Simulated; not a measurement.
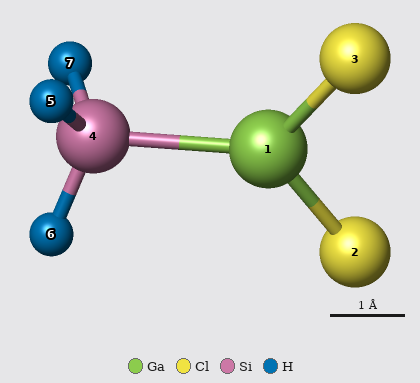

The input geometry (ball-and-stick view, seen at a tilt; atoms are numbered from 1 in the order of the input). Sticks mark near contacts.

**Single-point calculation, with input and output: GaSiH3Cl2 (charge +1)**

System: GaSiH3Cl2 (GaCl2(SiH3)), charge +1, multiplicity 2.
Method: UKS PBE0-D4/def2-SVP.

The geometry comes from this level: PBE-D4/def2-SVP.

What the program printed:
```
Functional definition: PBE0
  name "PBE0"
  cite "Adamo & Barone, J. Chem. Phys. 110, 6158 (1999) doi:10.1063/1.478522"
  cite "Perdew, Burke & Ernzerhof, Phys. Rev. Lett. 77, 3865 (1996) doi:10.1103/PhysRevLett.77.3865"
  parent pbe
  parameter a = 0.25
  parameter kappa = 0.804
  parameter beta = 0.06672455060314922
  exchange = (1 - a)*pbe_x(kappa = kappa, mu = beta*pi^2/3) + a*exact_x
  correlation = pbe_c(beta = beta)
959 factors; integrals over basis functions are off by at most 1.0e-3 eV
mean field evaluation 1: about -85304.1843 eV, gradient 2.4e1 eV
mean field evaluation 2: about -85297.4395 eV, gradient 4.3e1 eV
mean field evaluation 4: about -85307.1009 eV, gradient 1.6e0 eV
mean field evaluation 8: about -85307.1557 eV, gradient 2.7e-1 eV
mean field evaluation 16: about -85307.1565 eV, gradient 7.9e-4 eV
mean field evaluation 32: about -85307.1392 eV, gradient 1.3e0 eV
mean field -85307.15648036 eV, -3134.9801773856 hartree, gradient 2.4e-5 eV, S^2 0.757391; 6 other end points of the search recorded, 0 dependent functions left out
reference -85307.15650776 eV, -3134.9801783928 hartree; 41, 40 occupied and 60, 61 virtual orbitals, 959 factors
Total energy: -85307.31303143 eV, -3134.9859305315 hartree
```

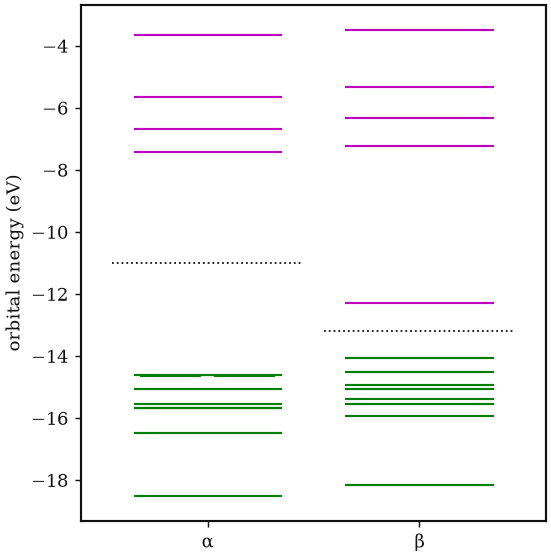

Orbital energies near the frontier for α and β spins; the dotted line parts filled from empty levels, and levels within 0.02 eV of each other stand side by side. α: highest filled −14.61 eV, lowest empty −7.43 eV, 7.18 eV apart; β: highest filled −14.08 eV, lowest empty −12.28 eV, 1.80 eV apart.

The run was set up as follows.

Input file:
```yaml
crystal:
  periodic: [false, false, false]
  atoms:
    - {symbol: Ga, position_ang: [0.618568, 1.077988, 0.008282]}
    - {symbol: Cl, position_ang: [2.781769, 1.207694, 0.043575]}
    - {symbol: Cl, position_ang: [-0.355392, 3.013826, -0.029449]}
    - {symbol: Si, position_ang: [-0.578199, -1.005270, 0.004138]}
    - {symbol: H, position_ang: [-1.915437, -0.815333, 0.660326]}
    - {symbol: H, position_ang: [0.222830, -2.043137, 0.736429]}
    - {symbol: H, position_ang: [-0.774141, -1.435777, -1.423282]}
basis:
  gaussian: {orbitals: def2-SVP}
total_charge: 1
magnetization: {spin_polarized: true, initial_magnetization: 1}
hamiltonian: {xc: pbe0, dispersion: d4}
output: {orbitals: {seedname: orbitals}}
```

Command:
```bash
dft run in.yaml --threads 4 --pin off --events-out ev --progress --plain --max-ram 3916MiB
```

Results in brief:

| quantity | value |
| --- | --- |
| outcome | converged |
| total energy | −85307.3130 eV |
| mean-field energy | −85307.1565 eV |
| dispersion energy | −0.1565 eV |
| ⟨S²⟩ | 0.757 |
| SCF solution under orbital rotations | stable |
| HOMO (either spin) | −14.08 eV |
| LUMO (either spin) | −12.28 eV |
| hardware | 4 threads of Arm Neoverse V1, 95 GiB of memory available, shared host |
| wall time | 5.5 s (CPU time 19 s) |
| peak memory | 0.39 GiB |
